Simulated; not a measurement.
# BaS: the best doping with holes

BaS (space group Fm3̄m, No. 225), with a = 6.426 Å, at 600 K. The bands were computed in the unnamed code with PBE on 14 × 14 × 14 k-points. The curves assume rigid bands and one relaxation time τ for all carriers. The cell was relaxed with the same functional.

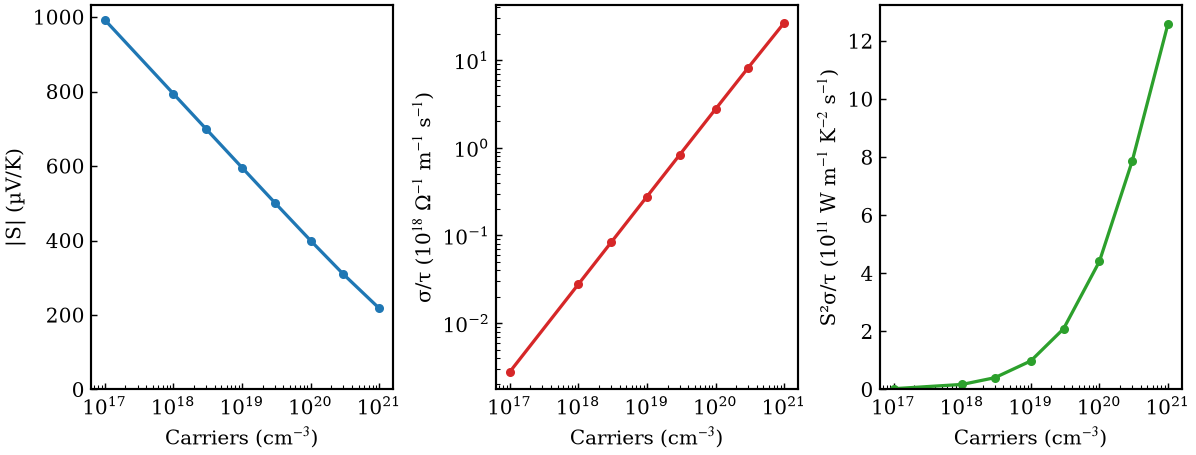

|S| falls with doping while the conductivity rises, so their combination S²σ has a best doping. Here S²σ/τ still rises at 10²¹ cm⁻³, the heaviest doping shown, where |S| is 218 µV/K. To turn this into a power factor one needs τ, which these bands don't give: with τ = 10 fs it would be 130 µW cm⁻¹ K⁻². Whether the crystal can be doped that far is another question.

Measured cost of this study's runs, whether or not they are used above (unnamed code, PBE, BaS, 2 atoms, cutoff 770 eV), all on 4 threads of Intel Xeon at 2.50GHz (Skylake/Cascade Lake), shared host:

| run | k-mesh | dense mesh | runs | wall time |
| --- | --- | --- | --- | --- |
| SCF | 6×6×6 | – | 1 | 2.5 s |
| cell relaxation | 8×8×8 | – | 2 | 8.3 to 14 s each |
| SCF, dense-mesh levels and bands, from a saved state | 8×8×8 | 14×14×14 | 1 | 14 s |
| SCF and states at listed k-points, from a saved state | 8×8×8 | – | 1 | 17 s |

Each time is that of one step. Some steps read the files of earlier runs, which need not all be listed here.
